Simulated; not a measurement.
Run report: Mg32O31, nudged elastic band (part 1 of 3)

Mg32O31 (defect cell, 63 atoms in the cell), computed with DFT PBEsol, scalar-relativistic, plane waves, PAW, PAW set soft_1, no spin polarisation.

The structure derives from an entry of the Crystallography Open Database. It belongs to a series of runs on one base structure; here: band between the two ends.

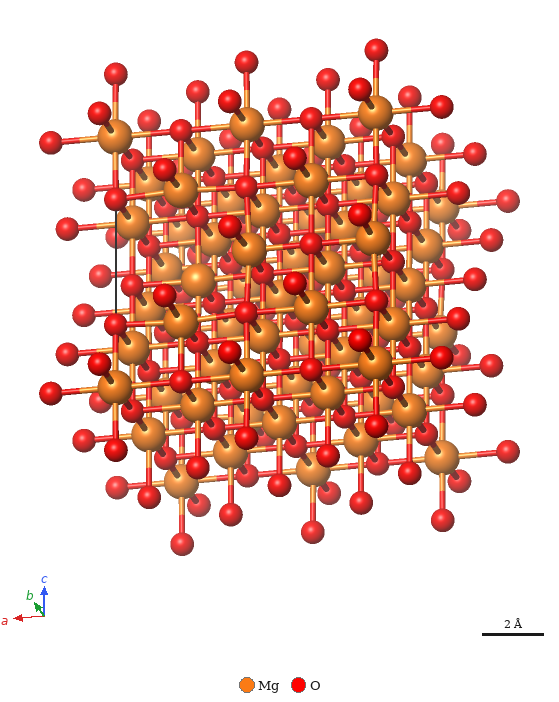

The structure as given in the input (ball-and-stick view of the cell of the calculation, seen at an oblique angle; bonded neighbours outside the cell are drawn too). Near neighbours in the crystal (not all of them lie inside the picture): Mg has 6 O at 2.19 to 2.25 Å; O has 6 Mg at 2.11 to 2.25 Å; Mg has 5 O at 2.11 to 2.23 Å.

Input file:
```yaml
crystal:
  lattice:
    - [8.8806, 0.0, 0.0]
    - [0.0, 8.8806, 0.0]
    - [0.0, 0.0, 8.8806]
  atoms:
    - { symbol: Mg, position: [0.49640926, 0.0004475, 3.56e-05] }
    - { symbol: O, position: [0.74955914, 0.25103962, 0.24939441] }
    - { symbol: Mg, position: [0.74972973, 0.25341873, -9.35e-05] }
    - { symbol: O, position: [-0.00052108, 0.5003533, 0.25013481] }
    - { symbol: Mg, position: [0.74952892, 0.00036008, 0.23755486] }
    - { symbol: O, position: [0.0001861, 0.25107743, 0.50008591] }
    - { symbol: Mg, position: [0.00277134, 0.00039328, 4.447e-05] }
    - { symbol: O, position: [0.24955895, 0.25027318, 0.25016297] }
    - { symbol: Mg, position: [0.24964318, 0.25125624, 2.773e-05] }
    - { symbol: O, position: [0.49965945, 0.50029452, 0.25005476] }
    - { symbol: Mg, position: [0.4987008, 0.50032623, 1.799e-05] }
    - { symbol: O, position: [0.7495945, 0.74976076, 0.24935246] }
    - { symbol: Mg, position: [0.7496266, 0.74725985, -8.561e-05] }
    - { symbol: O, position: [0.00036187, 0.00036824, 0.24950987] }
    - { symbol: Mg, position: [0.24951763, 0.00050147, 0.24689375] }
    - { symbol: O, position: [0.4988616, 0.2509432, 0.50000742] }
    - { symbol: Mg, position: [0.49962202, 0.25029715, 0.25007584] }
    - { symbol: O, position: [0.74941897, 0.50035431, 0.50013748] }
    - { symbol: Mg, position: [0.74952039, 0.50035089, 0.24669975] }
    - { symbol: O, position: [0.00027155, 0.74963821, 0.50003269] }
    - { symbol: Mg, position: [0.4872366, 0.00041008, 0.49996198] }
    - { symbol: O, position: [0.74952365, 0.25100312, 0.75062702] }
    - { symbol: Mg, position: [0.74960092, 0.2627073, 0.50002148] }
    - { symbol: O, position: [-0.00046238, 0.50030128, 0.75002441] }
    - { symbol: Mg, position: [0.74970117, 0.0004745, 0.76243348] }
    - { symbol: O, position: [-0.00047424, 0.2502466, 7.61e-06] }
    - { symbol: Mg, position: [0.00061827, 0.50024413, -9.607e-05] }
    - { symbol: O, position: [0.24970932, 0.75040507, 0.25005631] }
    - { symbol: Mg, position: [0.2496032, 0.74950358, -2.699e-05] }
    - { symbol: O, position: [0.49896106, 0.00041901, 0.24940746] }
    - { symbol: Mg, position: [-0.00044237, 0.25045541, 0.25014477] }
    - { symbol: O, position: [0.24969517, 0.50035272, 0.4999938] }
    - { symbol: Mg, position: [0.24961781, 0.50033857, 0.24897392] }
    - { symbol: O, position: [0.49905365, 0.74973563, 0.50000433] }
    - { symbol: Mg, position: [0.49947051, 0.75045759, 0.24994261] }
    - { symbol: Mg, position: [0.01205455, 0.00035737, 0.50000291] }
    - { symbol: O, position: [0.24953215, 0.25033535, 0.74994246] }
    - { symbol: Mg, position: [0.24970096, 0.25358705, 0.49995946] }
    - { symbol: O, position: [0.4995234, 0.5003619, 0.74997095] }
    - { symbol: Mg, position: [0.49652601, 0.50032537, 0.49990481] }
    - { symbol: O, position: [0.74953723, 0.74980929, 0.75075296] }
    - { symbol: Mg, position: [0.74941137, 0.7379044, 0.49996193] }
    - { symbol: O, position: [0.0002479, 0.00036754, 0.75056118] }
    - { symbol: Mg, position: [0.24966096, 0.00036666, 0.75306737] }
    - { symbol: O, position: [0.499572, 0.25024003, 5.955e-05] }
    - { symbol: Mg, position: [0.49959932, 0.25038097, 0.74999436] }
    - { symbol: O, position: [0.74950688, 0.50036223, 7.58e-06] }
    - { symbol: Mg, position: [0.7495848, 0.5003651, 0.75305855] }
    - { symbol: O, position: [-0.00047395, 0.75039365, 9.76e-06] }
    - { symbol: Mg, position: [-0.00043578, 0.75032367, 0.24996106] }
    - { symbol: O, position: [0.24968555, 0.00032238, 0.50008025] }
    - { symbol: Mg, position: [0.00276542, 0.50044545, 0.49999393] }
    - { symbol: O, position: [0.24958999, 0.75043488, 0.75001711] }
    - { symbol: Mg, position: [0.2496462, 0.74727328, 0.49994051] }
    - { symbol: O, position: [0.49890966, 0.00040806, 0.75064018] }
    - { symbol: Mg, position: [-0.00017282, 0.25041429, 0.74988554] }
    - { symbol: O, position: [0.24951965, 0.50029359, 0.00013831] }
    - { symbol: Mg, position: [0.24977322, 0.5004114, 0.75095732] }
    - { symbol: O, position: [0.49966605, 0.75052145, 1.627e-05] }
    - { symbol: Mg, position: [0.49959398, 0.75047469, 0.75001144] }
    - { symbol: O, position: [0.74961389, 0.00049936, 4.652e-05] }
    - { symbol: Mg, position: [-0.0003932, 0.75027206, 0.74997689] }
    - { symbol: O, position: [0.24952874, 0.00037875, 0.00013725] }
basis:
  ecutwfc: 420.0
kpoints:
  mp_grid: { grid: [1, 1, 1] }
hamiltonian:
  xc: pbesol
  pseudopotentials: { kind: paw, paw: { folder: soft_1 } }
scf:
  occupations: { method: gaussian, width: 0.05 }
  lower_state_search: "off"
neb:
  images: 7
  f_tol: 0.05
  initial_path: idpp
  max_iterations: 80
  optimiser: fire
  spring: 1.0
  final_atoms:
    - { symbol: Mg, position: [0.50009093, 9.093e-05, 9.093e-05] }
    - { symbol: O, position: [0.75, -0.00047636, 0.50047636] }
    - { symbol: Mg, position: [0.75, 0.25, -0.01235129] }
    - { symbol: O, position: [0.00047636, 0.50047636, 0.25] }
    - { symbol: Mg, position: [0.75, -0.01235129, 0.25] }
    - { symbol: O, position: [0.00047636, 0.25, 0.50047636] }
    - { symbol: Mg, position: [-9.093e-05, 9.093e-05, 9.093e-05] }
    - { symbol: O, position: [0.25, 0.25, 0.25] }
    - { symbol: Mg, position: [0.25, 0.25, -0.00293602] }
    - { symbol: O, position: [0.49952364, 0.50047636, 0.25] }
    - { symbol: Mg, position: [0.50009093, 0.49990907, 9.093e-05] }
    - { symbol: O, position: [0.75, 0.75, 0.25] }
    - { symbol: Mg, position: [0.75, 0.75, -0.00293602] }
    - { symbol: O, position: [0.00047636, -0.00047636, 0.25] }
    - { symbol: Mg, position: [0.25, -0.00293602, 0.25] }
    - { symbol: O, position: [0.49952364, 0.25, 0.50047636] }
    - { symbol: Mg, position: [0.48764871, 0.25, 0.25] }
    - { symbol: O, position: [0.75, 0.50047636, 0.50047636] }
    - { symbol: Mg, position: [0.75, 0.51235129, 0.25] }
    - { symbol: O, position: [-8.0e-05, 0.75, 0.49992] }
    - { symbol: Mg, position: [0.50009093, 9.093e-05, 0.49990907] }
    - { symbol: O, position: [0.75, 0.25, 0.75] }
    - { symbol: Mg, position: [0.75, 0.25, 0.51235129] }
    - { symbol: O, position: [-8.0e-05, 0.49992, 0.75] }
    - { symbol: Mg, position: [0.75, -0.00293602, 0.75] }
    - { symbol: O, position: [0.00047636, 0.25, -0.00047636] }
    - { symbol: Mg, position: [-9.093e-05, 0.49990907, 9.093e-05] }
    - { symbol: O, position: [0.25, 0.75, 0.25] }
    - { symbol: Mg, position: [0.25, 0.75, -0.00083236] }
    - { symbol: O, position: [0.49952364, -0.00047636, 0.25] }
    - { symbol: Mg, position: [0.01235129, 0.25, 0.25] }
    - { symbol: O, position: [0.25, 0.49992, 0.49992] }
    - { symbol: Mg, position: [0.25, 0.50293602, 0.25] }
    - { symbol: O, position: [0.50008, 0.75, 0.49992] }
    - { symbol: Mg, position: [0.49706398, 0.75, 0.25] }
    - { symbol: Mg, position: [-9.093e-05, 9.093e-05, 0.49990907] }
    - { symbol: O, position: [0.25, 0.25, 0.75] }
    - { symbol: Mg, position: [0.25, 0.25, 0.50293602] }
    - { symbol: O, position: [0.50008, 0.49992, 0.75] }
    - { symbol: Mg, position: [0.50009093, 0.49990907, 0.49990907] }
    - { symbol: O, position: [0.75, 0.75, 0.75] }
    - { symbol: Mg, position: [0.75, 0.75, 0.50293602] }
    - { symbol: O, position: [-8.0e-05, 8.0e-05, 0.75] }
    - { symbol: Mg, position: [0.25, -0.00083236, 0.75] }
    - { symbol: O, position: [0.49952364, 0.25, -0.00047636] }
    - { symbol: Mg, position: [0.49706398, 0.25, 0.75] }
    - { symbol: O, position: [0.75, 0.50047636, -0.00047636] }
    - { symbol: Mg, position: [0.75, 0.50293602, 0.75] }
    - { symbol: O, position: [-8.0e-05, 0.75, 8.0e-05] }
    - { symbol: Mg, position: [0.00293602, 0.75, 0.25] }
    - { symbol: O, position: [0.25, 8.0e-05, 0.49992] }
    - { symbol: Mg, position: [-9.093e-05, 0.49990907, 0.49990907] }
    - { symbol: O, position: [0.25, 0.75, 0.75] }
    - { symbol: Mg, position: [0.25, 0.75, 0.50083236] }
    - { symbol: O, position: [0.50008, 8.0e-05, 0.75] }
    - { symbol: Mg, position: [0.00293602, 0.25, 0.75] }
    - { symbol: O, position: [0.25, 0.49992, 8.0e-05] }
    - { symbol: Mg, position: [0.25, 0.50083236, 0.75] }
    - { symbol: O, position: [0.50008, 0.75, 8.0e-05] }
    - { symbol: Mg, position: [0.49916764, 0.75, 0.75] }
    - { symbol: O, position: [0.75, -0.00047636, -0.00047636] }
    - { symbol: Mg, position: [0.00083236, 0.75, 0.75] }
    - { symbol: O, position: [0.25, 8.0e-05, 8.0e-05] }
  order_check: true
```

Machine: 4 threads of Intel Xeon @ 2.50GHz (Skylake/Cascade Lake), 32 GiB of memory available, shared host.

Launched with:
```bash
dft run input.yaml --threads 4 --pin off --max-ram 10240MiB --backend cpu --events-out ev --progress --plain --runs-dir out
```

Output:
```
Warning: neb: disabling space-group detection — the band's intermediate images generally break the endpoint symmetry, so no spatial operation reduces the k-mesh or symmetrises the density, except that a semilocal band can use its path's symmetry ahead of convergence; time reversal is kept, so that k and −k are solved as one point where they differ and the mesh holds both, and exact exchange and, on two spinor components, a DFT+U term hold to it where the run has them: on two components no moment then forms, and a state that bears one, which a typed moment (crystal.atoms[].spin; refused beside efield: under a hybrid functional) reaches, can lie lower, under hf by electronvolts; crystal.symmetry.detect: false (a key that needs symmetry detection or time reversal refuses this as the deck is read) with time_reversal: false beside it drops time reversal too
Warning: [file] the record states the generating functional pbe (its physics header spells it `PBE`), which answers neither for hamiltonian.xc's functional nor for the pbesol family's — results may be inconsistent (PPs are generated against a specific XC)
Warning: [file] the record states the generating functional pbe (its physics header spells it `PBE`), which answers neither for hamiltonian.xc's functional nor for the pbesol family's — results may be inconsistent (PPs are generated against a specific XC)
Engine: dft, x86_64-unknown-linux-gnu
Pseudopotentials: kind: paw
Pseudopotential: Mg, paw, valence charge 10, recommended cutoff 420 eV (normal), [file]
Pseudopotential: O, paw, valence charge 6, recommended cutoff 420 eV (normal), [file]
Functional definition: PBEsol
  exchange = pbesol_x
  correlation = pbesol_c
parallel-image band execution: 2 concurrent image workers
NEB image 0
Crystal: 63 atoms, lattice volume = 700.369 Å³
Basis set: ecut = 420 eV, 13613 PW (Γ), exchange–correlation on 120×120×120 points (8 copies of the dense FFT grid, shifted against one another)
Bands: 316, of which v1, the nominal top of the filled ones, is band 253 counted from 1 (252 counted from 0)
Symmetry: 1 space group operations
k-points: 1
Non-local potential: Mg, projectors of the file, l = 0: 3, l = 1: 2, l = 2: 1
Non-local potential: O, projectors of the file, l = 0: 2, l = 1: 2, l = 2: 1
PAW form: soft (Blöchl's): semilocal exchange-correlation on the pseudo side does not see the compensation charge
PAW frozen core: Mg, regenerated for the run's functional, and the local potential with it (the file was generated under x = pbe(κ = 0.804, μ = 0.2195149727645171), c = pbe(β = 0.06672455060314922))
PAW frozen core: O, regenerated for the run's functional, and the local potential with it (the file was generated under x = pbe(κ = 0.804, μ = 0.2195149727645171), c = pbe(β = 0.06672455060314922))
PAW one-centre angular grid: Mg, 110 points (default); XC on 64 Gauss nodes
PAW one-centre angular grid: O, 110 points (default); XC on 64 Gauss nodes
Initial density: superposition of atomic densities (chi_scale 0.1, normalization cell, long waves kept (reshape's long-wave potential 0.31 eV rms))
Initial wavefunctions: pseudopotential atomic-orbital guess
Functional: x = pbesol(κ = 0.804, μ = 0.12345679012345678), c = pbesol(β = 0.046)
SCF iter   1: F=—  HF=-78658.862802 eV  |F-HF|=—  |Δ(HF+E_count)|=         —  Δρ=7.30e-2  dr2=1.94e1  ethr=3.10e-3  ⟨swp⟩=6.0  Hψ=1312  notcnv=0  defer=8
preconditioner: auto → Resta (q_TF=auto, 2.584 Å⁻¹)  ε∞=3.6  [insulator: Δε(μ)=2.140 eV  Ē_g=13.820 eV  σ=0.050 eV  W_gap=1.00  n_scr=202 (ndim 8)  ℏωp=22.2 eV  f_vac=0.000  D(μ)=0.00/eV (n_scr^D=0)  ε∞_Penn≈3.6]
SCF iter   2: F=—  HF=-78656.413822 eV  |F-HF|=—  |Δ(HF+E_count)|=    2.45e0  Δρ=3.27e-2  dr2=4.64e0  ethr=3.10e-3  ⟨swp⟩=2.0  Hψ=585  notcnv=0  defer=56
SCF iter   3: F=—  HF=-78657.036091 eV  |F-HF|=—  |Δ(HF+E_count)|=   6.22e-1  Δρ=7.50e-3  dr2=3.48e-1  ethr=9.18e-4  ⟨swp⟩=3.0  Hψ=481  notcnv=0  defer=59
SCF iter   4: F=—  HF=-78657.104703 eV  |F-HF|=—  |Δ(HF+E_count)|=   6.86e-2  Δρ=9.78e-4  dr2=5.35e-3  ethr=6.87e-5  ⟨swp⟩=2.0  Hψ=462  notcnv=0  defer=59
SCF iter   5: F=—  HF=-78657.107472 eV  |F-HF|=—  |Δ(HF+E_count)|=   2.77e-3  Δρ=2.78e-4  dr2=3.89e-4  ethr=1.06e-6  ⟨swp⟩=2.0  Hψ=376  notcnv=0  defer=59
SCF iter   6: F=—  HF=-78657.107461 eV  |F-HF|=—  |Δ(HF+E_count)|=   1.04e-5  Δρ=5.10e-5  dr2=1.58e-5  ethr=7.68e-8  ⟨swp⟩=2.0  Hψ=381  notcnv=0  defer=59
SCF iter   7: F=—  HF=-78657.096214 eV  |F-HF|=—  |Δ(HF+E_count)|=   1.12e-2  Δρ=1.96e-5  dr2=2.64e-6  ethr=3.12e-9  ⟨swp⟩=2.0  Hψ=510  notcnv=0  defer=59
SCF iter   8: F=-78657.096214 eV  HF=-78657.096215 eV  |F-HF|=7.39e-8  |Δ(HF+E_count)|=   1.76e-7  Δρ=4.51e-6  dr2=9.30e-8  ethr=1.98e-11  ⟨swp⟩=3.0  Hψ=1222  notcnv=0
SCF 1 converged in 8 iterations: F = -78657.096214 eV  dr2 = 9.30e-8
  greatest PAW one-centre occupation: 1.000 electrons in one spin orbital (limit 2), on the Mg atom at site 20 (counted from 0), in its partial waves of l = 0
NSCF: frozen V_eff on 1 k-points
NEB image 8
```

Time and hardware: the PBEsol path search behind this (63 atoms in its input) took 17 min on 4 threads of Intel Xeon Platinum 8259CL (Skylake/Cascade Lake). The machine was shared with other jobs. The program was a development build.
